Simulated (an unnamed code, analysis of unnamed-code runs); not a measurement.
# The vacancy V_Li in LiBr (Fm-3m) at charge −1

Wanted: the geometry of V_Li at charge −1 in LiBr (Fm-3m), and the states that it brings. We take a cell of 54 host atoms with 1 Li taken out.

Program: the unnamed code. Level of theory: plane-wave PAW DFT, PBE; relaxation and single points of a defect supercell at fixed charge in a uniform background. Results are calculated unless marked as measured.

## 1. Set-up

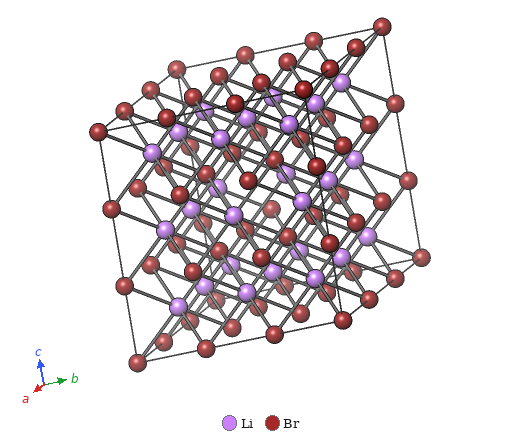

The starting structure, seen slightly off an axis (lithium purple, bromine red). Bonds to atoms that aren't drawn are left out. Some periodic images of atoms are drawn too.

The cell holds 53 atoms: 26 Li and 27 Br. Cell: a = 11.686 Å, b = 11.686 Å, c = 11.686 Å, α = 60.0°, β = 60.0°, γ = 60.0°. It derives from LiBr (space group Fm-3m). Nearest the centre at fractional (0.667, 0.667, 0.333): Br28 at 2.75 Å, Br32 at 2.75 Å, Br44 at 2.75 Å, Br34 at 2.75 Å, Br46 at 2.75 Å, Br50 at 2.75 Å, Li35 at 3.90 Å, Li47 at 3.90 Å. The cell carries charge −1.

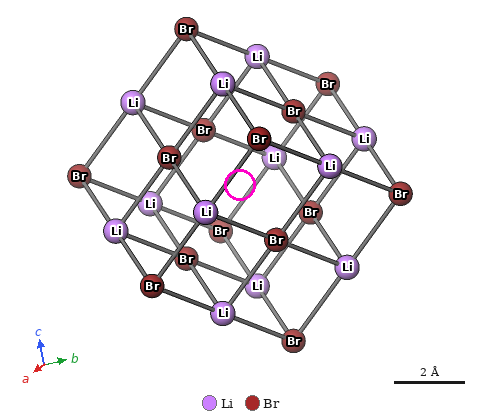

The atoms within 5 Å of the centre. A ring marks the centre wherever it is empty.

As a file:

```xyz
53
Lattice="0.0000 8.2633 8.2633 8.2633 0.0000 8.2633 8.2633 8.2633 0.0000" Properties=species:S:1:pos:R:3 pbc="T T T"
Li    0.0000    0.0000    0.0000
Br    2.7544    2.7544    2.7544
Li    2.7544    2.7544    0.0000
Br    5.5089    5.5089    2.7544
Li    5.5089    5.5089    0.0000
Br    8.2633    8.2633    2.7544
Li    2.7544    0.0000    2.7544
Br    5.5089    2.7544    5.5089
Li    5.5089    2.7544    2.7544
Br    8.2633    5.5089    5.5089
Li    8.2633    5.5089    2.7544
Br   11.0178    8.2633    5.5089
Li    5.5089    0.0000    5.5089
Br    8.2633    2.7544    8.2633
Li    8.2633    2.7544    5.5089
Br   11.0178    5.5089    8.2633
Li   11.0178    5.5089    5.5089
Br   13.7722    8.2633    8.2633
Li    0.0000    2.7544    2.7544
Br    2.7544    5.5089    5.5089
Li    2.7544    5.5089    2.7544
Br    5.5089    8.2633    5.5089
Li    5.5089    8.2633    2.7544
Br    8.2633   11.0178    5.5089
Li    2.7544    2.7544    5.5089
Br    5.5089    5.5089    8.2633
Li    5.5089    5.5089    5.5089
Br    8.2633    8.2633    8.2633
Li    8.2633    8.2633    5.5089
Br   11.0178   11.0178    8.2633
Li    5.5089    2.7544    8.2633
Br    8.2633    5.5089   11.0178
Li    8.2633    5.5089    8.2633
Br   11.0178    8.2633   11.0178
Li   11.0178    8.2633    8.2633
Br   13.7722   11.0178   11.0178
Li    0.0000    5.5089    5.5089
Br    2.7544    8.2633    8.2633
Li    2.7544    8.2633    5.5089
Br    5.5089   11.0178    8.2633
Li    5.5089   11.0178    5.5089
Br    8.2633   13.7722    8.2633
Li    2.7544    5.5089    8.2633
Br    5.5089    8.2633   11.0178
Li    5.5089    8.2633    8.2633
Br    8.2633   11.0178   11.0178
Li    8.2633   11.0178    8.2633
Br   11.0178   13.7722   11.0178
Li    5.5089    5.5089   11.0178
Br    8.2633    8.2633   13.7722
Br   11.0178   11.0178   13.7722
Li   11.0178   11.0178   11.0178
Br   13.7722   13.7722   13.7722
```

The host's dielectric constants go in as inputs: 3.56 for the electrons alone, 12.63 with the ions, from a response run on this crystal (DFPT, PBEsol) at that run's own cell.

The cell's shortest repeat is 11.7 Å.

## 2. Geometry, PBE

Each atom starts 0.05 Å or so off its site in a random direction: a symmetric start keeps its symmetry, and would miss off-centre moves and Jahn–Teller distortions. Forces are taken at the zone centre alone. The cell holds 1 electron more than the neutral one, with a uniform background that keeps it neutral on the whole.

Input file qm1.relax_smeared/input.yaml:

```yaml
crystal:
  lattice:
    - [0.0, 2.75444022, 2.75444022]
    - [2.75444022, 0.0, 2.75444022]
    - [2.75444022, 2.75444022, 0.0]
  atoms:
    - { symbol: Li, position: [0.0, 0.0, 0.0] }
    - { symbol: Br, position: [0.5, 0.5, 0.5] }
  supercell: [3, 3, 3]
  defects: [{ vacancy: 50 }]
total_charge: -1
basis:
  ecutwfc: 420
  xc_grid: 2
hamiltonian:
  xc: pbe
kpoints:
  mp_grid: { grid: [1, 1, 1] }
scf:
  occupations: { method: fermi_dirac, width: 0.01 }
  max_iter: 80
output:
  forces: true
  charged_corrections: { epsilon: 3.56, static_epsilon: 12.63 }
relax:
  f_tol: 0.01
  max_steps: 80
  random_displacement: { amplitude: 0.05, seed: 3510 }
checkpoint:
  write: "../qm1.relax_smeared.run"
  compress: false
  write_wavefunctions: true
  write_every: 100000
```

Command:

```sh
> dft run input.yaml --threads 4 --pin off --max-ram 7536MiB --backend cpu --events-out ev --progress --plain --runs-dir out
```

Numbers of over 12 decimals in the logs are rounded to 6 here.

What it wrote:

```text
[... repeated set-up lines and file paths are left out, and long positions are rounded to six places ...]
Engine: dft, aarch64-unknown-linux-gnu
Pseudopotentials: kind: paw
Pseudopotential: Li, paw, valence charge 3, recommended cutoff 420 eV (normal), Li.paw
Pseudopotential: Br, paw, valence charge 7, recommended cutoff 420 eV (normal), Br.paw
Functional definition: PBE
  parameter kappa = 0.804
  parameter beta = 0.066725
  exchange = pbe_x(kappa = kappa, mu = beta*pi^2/3)
  correlation = pbe_c(beta = beta)
Crystal: 53 atoms, lattice volume = 1128.480 Å³
Basis set: ecut = 420 eV, 22123 PW (Γ), exchange–correlation on 160×160×160 points (8 copies of the dense FFT grid, shifted against one another)
Bands: 187, of which v1, the nominal top of the filled ones, is band 134 counted from 1 (133 counted from 0)
Symmetry: 1 space group operations
k-points: 1
Non-local potential: Li, projectors of the file, l = 0: 3, l = 1: 2, l = 2: 1
Non-local potential: Br, projectors of the file, l = 0: 2, l = 1: 2, l = 2: 2
PAW form: soft (Blöchl's): semilocal exchange-correlation on the pseudo side does not see the compensation charge
PAW one-centre angular grid: Li, 110 points (default); XC on 64 Gauss nodes
PAW one-centre angular grid: Br, 110 points (default); XC on 64 Gauss nodes
Initial density: superposition of atomic densities (neutral atoms scaled as one to the charged cell's electrons: chi_scale 0, normalization atom), corrected by the library's trained network
Initial wavefunctions: pseudopotential atomic-orbital guess
Functional: x = pbe(κ = 0.804, μ = 0.219515), c = pbe(β = 0.066725)
SCF iter   1: F=—  HF=-80542.957932 eV  |F-HF|=—  |Δ(HF+E_count)|=         —  Δρ=1.71e-3  dr2=2.88e-2  ethr=1.77e-3  ⟨swp⟩=9.0  Hψ=896  notcnv=0  defer=31
preconditioner: auto → Resta (q_TF=auto, 2.147 Å⁻¹)  ε∞=2.9  [insulator: Δε(μ)=4.539 eV  Ē_g=11.802 eV  σ=0.010 eV  W_gap=1.00  n_scr=168 (ndim 8)  ℏωp=16.2 eV  f_vac=0.001  D(μ)=0.00/eV (n_scr^D=0)  ε∞_Penn≈2.9]
SCF iter   2: F=—  HF=-80542.951006 eV  |F-HF|=—  |Δ(HF+E_count)|=   6.93e-3  Δρ=9.44e-4  dr2=7.94e-3  ethr=1.08e-5  ⟨swp⟩=4.0  Hψ=325  notcnv=0  defer=44
SCF iter   3: F=—  HF=-80542.948073 eV  |F-HF|=—  |Δ(HF+E_count)|=   2.93e-3  Δρ=1.15e-4  dr2=2.96e-4  ethr=2.96e-6  ⟨swp⟩=3.0  Hψ=286  notcnv=0  defer=44
SCF iter   4: F=—  HF=-80542.948955 eV  |F-HF|=—  |Δ(HF+E_count)|=   8.82e-4  Δρ=3.73e-5  dr2=1.23e-5  ethr=1.10e-7  ⟨swp⟩=2.0  Hψ=224  notcnv=0  defer=44
iter 5 did not close the SCF: its close was put off for the readings that it lacked (scf_convergence_deferred on its scf_iter line)
SCF iter   5: F=-80542.948963 eV  HF=-80542.948963 eV  |F-HF|=5.67e-8  |Δ(HF+E_count)|=   8.58e-6  Δρ=7.53e-6  dr2=8.60e-7  ethr=4.60e-9  ⟨swp⟩=2.0  Hψ=230  notcnv=0  defer=44
SCF iter   6: F=-80542.948964 eV  HF=-80542.948964 eV  |F-HF|=3.91e-9  |Δ(HF+E_count)|=   1.62e-7  Δρ=2.13e-6  dr2=8.95e-8  ethr=3.21e-10  ⟨swp⟩=2.0  Hψ=554  notcnv=0
SCF 1 converged in 6 iterations: F = -80542.948964 eV  dr2 = 8.95e-8
  greatest PAW one-centre occupation: 1.000 electrons in one spin orbital (limit 2), on the Li atom at site 18 (counted from 0), in its partial waves of l = 0
relax step   1: F+E_penalty+E_count = -80542.94896351 eV  Δ(F+E_penalty+E_count) = +0.000e0 eV  max|allowed force component| = 4.962e-1 eV/Å  Δτ_max = 0.0000 Å  (6 SCF iters, dr2 threshold 2.50e-6 eV, accepted)
[... the SCF cycles and remarks between the steps are left out from here to the last step ...]
relax step   2: F+E_penalty+E_count = -80543.31221113 eV  Δ(F+E_penalty+E_count) = -3.632e-1 eV  max|allowed force component| = 1.489e-1 eV/Å  Δτ_max = 0.1949 Å  (5 SCF iters, dr2 threshold 1.54e-5 eV, accepted)
relax step   3: F+E_penalty+E_count = -80543.36460210 eV  Δ(F+E_penalty+E_count) = -5.239e-2 eV  max|allowed force component| = 6.318e-3 eV/Å  Δτ_max = 0.0739 Å  (5 SCF iters, dr2 threshold 1.39e-6 eV, accepted)
iter 1 solved again at ethr=2.83e-10 eV; its pass at ethr=3.10e-3 eV (dr2=7.58e-7 eV) is discarded
SCF iter   1: F=—  HF=-80543.364574 eV  |F-HF|=—  |Δ(HF+E_count)|=         —  Δρ=6.84e-6  dr2=7.61e-7  ethr=2.83e-10  ⟨swp⟩=1.0  Hψ=532  notcnv=0  defer=44
SCF iter   2: F=—  HF=-80543.364602 eV  |F-HF|=—  |Δ(HF+E_count)|=   2.85e-5  Δρ=3.72e-6  dr2=2.13e-7  ethr=2.83e-10  ⟨swp⟩=2.0  Hψ=277  notcnv=0  defer=44
SCF iter   3: F=-80543.364602 eV  HF=-80543.364602 eV  |F-HF|=3.74e-8  |Δ(HF+E_count)|=   2.69e-7  Δρ=1.22e-6  dr2=3.18e-8  ethr=3.73e-11  ⟨swp⟩=4.0  Hψ=539  notcnv=0
SCF 4 converged in 3 iterations: F = -80543.364602 eV  dr2 = 3.18e-8
relax step   4: F+E_penalty+E_count = -80543.36460235 eV  Δ(F+E_penalty+E_count) = -2.510e-7 eV  max|allowed force component| = 6.294e-3 eV/Å  Δτ_max = 0.0000 Å  (3 SCF iters, accepted)
NSCF: frozen V_eff on 1 k-points
the band table was solved once a step of the walk had ended and its energy, with any forces and stress, was formed, with the checks that follow a solve (1127 applications of the Hamiltonian). They found nothing against the state; [...]
SCF converged after 3 iterations
Free energy (F): -80543.364602 eV
Harris-Foulkes:  -80543.364602 eV  (|F-HF|=3.74e-8)
Internal energy: -80543.364602 eV  (E = F + TS)
E sigma→0 (E₀):  -80543.364602 eV
Fermi energy:    4.440215 eV
--- Per-component energies (eV) ---
  E_band       = -2695.551016
  E_kinetic    = 4201.529278
  E_local      = -8495.474847  (includes V_loc(G=0)·N_el)
  E_nonlocal   = 1037.831155
  E_hartree    = 2200.055771
  E_xc         = -7452.085638
  E_vxc        = -3195.898614  (∫ρ·V_xc dr)
  E_paw        = -61204.087583  (= ΣΔE_a)
  E_vpaw       = -643.649104  (= ΣTr[D̂ρ^β])
  E_aug_tail   = 0.000155  (compensation charges beyond the density's cutoff)
  E_ewald      = -10831.132894
  E_smearing   = -0.000000  (= −TS)
  E_closure    = 0.000000  (closes the sum)
  E_deformation_potential = -10.376567  (in the stress; not in F)
  Σ components = -80543.364602   (vs F -80543.364602, Δ=0.00e0)
--- Forces (eV/Å), atoms counted from 1 ---
  atom   1  Li    -0.00202405    -0.00060917     0.00260804
  atom   2  Br     0.00167323     0.00197755    -0.00154910
  [... 25 atoms left out ...]
  atom  28  Br     0.00253339     0.00235792    -0.00464631
  [... 3 atoms left out ...]
  atom  32  Br    -0.00006584    -0.00412972     0.00022172
  [... 1 atom left out ...]
  atom  34  Br     0.00611819     0.00116059    -0.00115043
  atom  35  Li    -0.00470343    -0.00061077     0.00159220
  [... 8 atoms left out ...]
  atom  44  Br    -0.00118204    -0.00127187     0.00171942
  atom  45  Li     0.00146266    -0.00195459     0.00607103
  atom  46  Br    -0.00053909     0.00267741    -0.00227778
  atom  47  Li    -0.00056408    -0.00065493     0.00534538
  [... 2 atoms left out ...]
  atom  50  Br     0.00017615    -0.00097805     0.00528782
  [... 1 atom left out ...]
  atom  52  Li    -0.00281410    -0.00316379    -0.00245640
  [... 1 atom left out ...]
  max |Σ_I F_I| component: 2.82e-5 eV/Å
--- Charged-cell corrections in eV (Makov–Payne, q = -1.000 e, ε = 12.630) ---
  F (periodic)     = -80543.364602  (uncorrected; the corrections below are reported, never added to it)
  E_corr1          = +0.158147  (monopole, q²α_M/2εL)
  F Makov-Payne    = -80543.206456  (F + E_corr1; no measured alignment; for a localised charge, not one spread in a band: unchecked)
  no potential alignment in this run, which stands beside a crystal: run the host's input off dft write-host-input, and read the two finished runs by dft place-levels (neither reads a slab, a wire or a sheet, whose cell leaves a vacuum)
--- Band table (eV) ---
  k-point 0: bands = ["-42.6305", "-42.6304", "-42.6299", "-42.6297", [... 179 left out ...] "11.1742", "11.1746", "11.1748", "11.2221"]
--- Relaxed structure (4 steps of the walk, 4 accepted, 0 SCFs on fresh bases) ---
  F+E_penalty+E_count = -80543.36460235 eV   max|allowed force component| = 6.294e-3 eV/Å
  atoms:
    - { symbol: Li, position: [-0.002753, -0.002411, 0.003196] }
    - { symbol: Br, position: [0.167000, 0.166822, 0.167511] }
    [... 25 atoms left out ...]
    - { symbol: Br, position: [0.494130, 0.494514, 0.505796] }
    [... 3 atoms left out ...]
    - { symbol: Br, position: [0.494175, 0.839561, 0.160806] }
    [... 1 atom left out ...]
    - { symbol: Br, position: [0.494289, 0.839341, 0.506006] }
    - { symbol: Li, position: [0.340955, 0.667051, 0.659376] }
    [... 8 atoms left out ...]
    - { symbol: Br, position: [0.839271, 0.494117, 0.160975] }
    - { symbol: Li, position: [0.666485, 0.340659, 0.334061] }
    - { symbol: Br, position: [0.839393, 0.494292, 0.506165] }
    - { symbol: Li, position: [0.666351, 0.341091, 0.659161] }
    [... 2 atoms left out ...]
    - { symbol: Br, position: [0.839262, 0.839050, 0.161186] }
    [... 1 atom left out ...]
    - { symbol: Li, position: [0.667097, 0.667096, 0.659081] }
    [... 1 atom left out ...]
```

Wall time 15 s (4 threads of Arm Neoverse V2, shared host); peak memory 1 GiB.

Relaxation path:

| step | energy less that of the first step (eV) | largest force component (eV/Å) |
| --- | --- | --- |
| 1 | 0.0000 | 0.4962 |
| 2 | -0.3632 | 0.1489 |
| 3 | -0.4156 | 0.0063 |
| 4 | -0.4156 | 0.0063 |

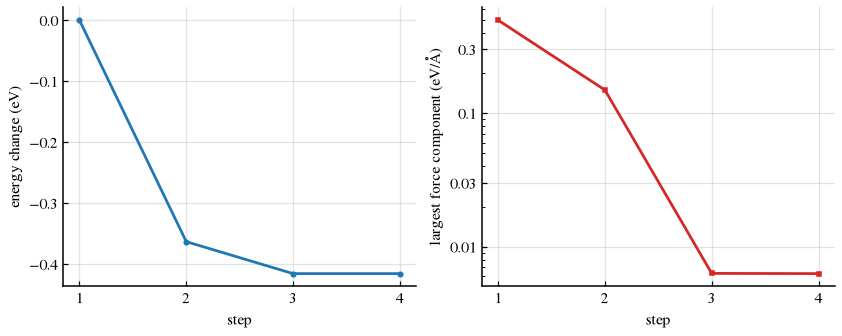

Energy and largest force along the relaxation.

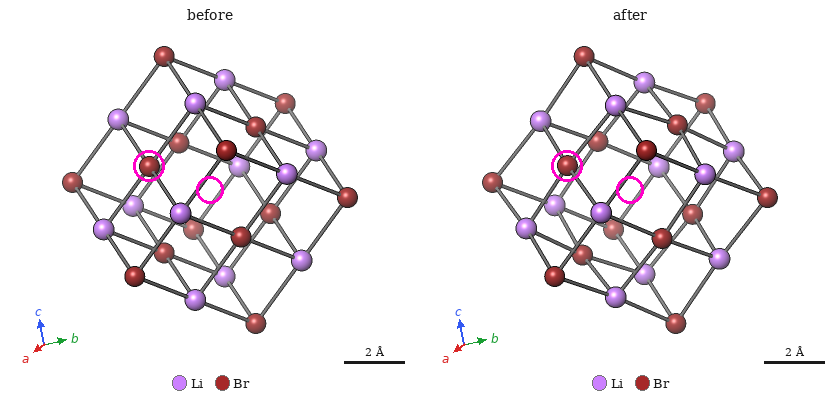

Before and after: the atoms that start within 5 Å of the centre. Br46, which moves most, is ringed if it is among them. A ring with no atom in it marks the empty centre.

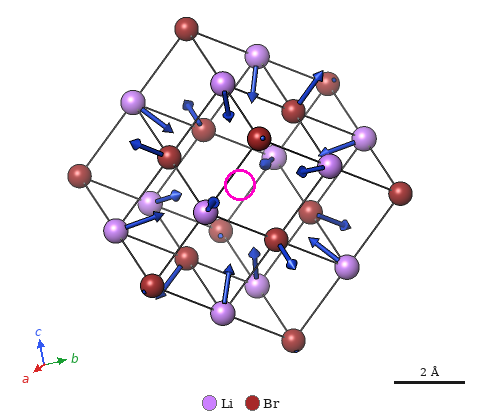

Displacements in the relaxation from the typed sites near the centre, exaggerated, the mean shift taken out; the longest in the cell stands for 0.10 Å. A ring marks the centre wherever it is empty.

The atoms that moved most (Å, from the sites as typed, ahead of the random displacement, the mean shift of all atoms taken out):

| atom | dx | dy | dz | length |
| --- | --- | --- | --- | --- |
| Br46 | 0.001 | 0.099 | 0.001 | 0.099 |
| Br32 | 0.000 | -0.099 | 0.001 | 0.099 |
| Br44 | -0.098 | 0.000 | -0.002 | 0.098 |
| Br34 | 0.096 | 0.000 | 0.000 | 0.096 |
| Br28 | 0.000 | -0.003 | -0.096 | 0.096 |
| Br50 | -0.001 | 0.001 | 0.094 | 0.094 |
| Li9 | 0.067 | -0.065 | 0.003 | 0.093 |
| Li13 | 0.066 | -0.001 | -0.065 | 0.093 |

The largest force component ends at 0.0063 eV/Å, within the tolerance of 0.01 eV/Å. The energy fell by 0.42 eV, counted from the randomly displaced start.

The atoms nearest to the centre after the run:

| atom | distance (Å) |
| --- | --- |
| Br28 | 2.848 |
| Br44 | 2.850 |
| Br50 | 2.851 |
| Br32 | 2.851 |
| Br34 | 2.854 |
| Br46 | 2.855 |
| Li33 | 3.801 |
| Li9 | 3.802 |
| Li13 | 3.802 |
| Li49 | 3.802 |
| Li21 | 3.806 |
| Li47 | 3.806 |
| Li45 | 3.807 |
| Li39 | 3.808 |
| Li35 | 3.808 |
| Li37 | 3.810 |

(Part 1 of 2 ends here.)

[Logs are printed without paths, hosts, clocks, repeated set-up lines and the standing remarks that a program may print on its own settings, such as how far it seeks lower states.]

[Hosts, paths, dates, database ids (printed as entryN), source tags and the programs' standing remarks are cut or masked in the printed files.]

[A defect's name tells the site on which it was built; relaxed atoms can leave that site.]

[For some hosts the program warned that the k-mesh of the response run may be too coarse for force constants and the static dielectric constant; such warnings are not shown here.]
